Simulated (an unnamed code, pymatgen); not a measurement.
# The cell of SrAg₄Sb₂ by six functionals, against the measured one

SrAg₄Sb₂, trigonal, space group R3̄m (No. 166), a = 4.740 Å and c = 25.029 Å, as measured (doi:10.1016/j.jssc.2012.04.042). The cell and the atoms were relaxed at zero pressure with six functionals in the unnamed code.

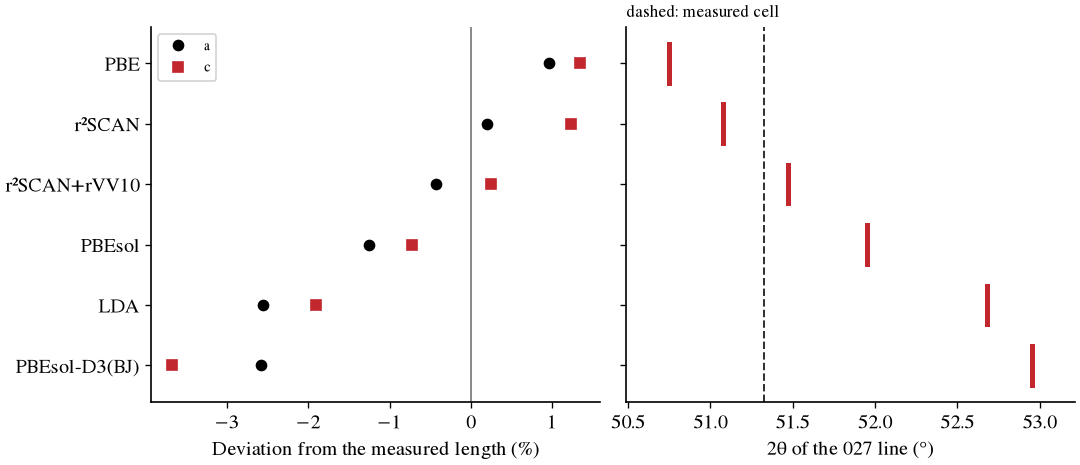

r²SCAN+rVV10 comes closest to the measured volume (−0.6 %); PBEsol-D3(BJ) gives the smallest cell (−8.6 %) and PBE the largest (+3.3 %). LDA, PBEsol and PBE follow in their usual order: LDA binds most strongly, PBE least. The dispersion correction in PBEsol-D3(BJ) makes the cell's volume 5.6 % smaller than with PBEsol alone, most of all along c. In a powder pattern that matters: with Cu Kα radiation (1.5418 Å) the (027) line stands at 51.32° for the measured cell and between 50.75° and 52.95° for the computed ones. The computed cells leave out thermal expansion and zero-point motion, which usually make a real cell slightly larger; it was measured at 295 K.

| functional | a (Å) | c (Å) | volume (%) |
| --- | --- | --- | --- |
| measured | 4.740 | 25.029 |  |
| PBEsol-D3(BJ) | 4.618 | 24.108 | −8.6 |
| LDA | 4.619 | 24.551 | −6.9 |
| PBEsol | 4.681 | 24.848 | −3.2 |
| r²SCAN+rVV10 | 4.720 | 25.092 | −0.6 |
| r²SCAN | 4.750 | 25.337 | +1.6 |
| PBE | 4.786 | 25.366 | +3.3 |

Wall times of the underlying runs (SrAg4Sb2), all on 4 threads of Arm Neoverse V1, shared host:

| program | run | level | atoms | k-mesh | cutoff | wall time |
| --- | --- | --- | --- | --- | --- | --- |
| pymatgen | X-ray powder pattern | – | – | – | – | 2 s |
| unnamed code | cell relaxation | PBEsol | 7 | 8×8×8 | 420 eV | 83 s |
| unnamed code | cell relaxation | PBE | 7 | 8×8×8 | 420 eV | 69 s |
| unnamed code | cell relaxation | LDA | 7 | 8×8×8 | 420 eV | 92 s |
| unnamed code | cell relaxation | r2SCAN | 7 | 8×8×8 | 500 eV | 2.2 min |
| unnamed code | cell relaxation | r2SCAN+rVV10 | 7 | 8×8×8 | 500 eV | 2.5 min |
| unnamed code | cell relaxation | PBEsol-D3(BJ) | 7 | 8×8×8 | 420 eV | 73 s |
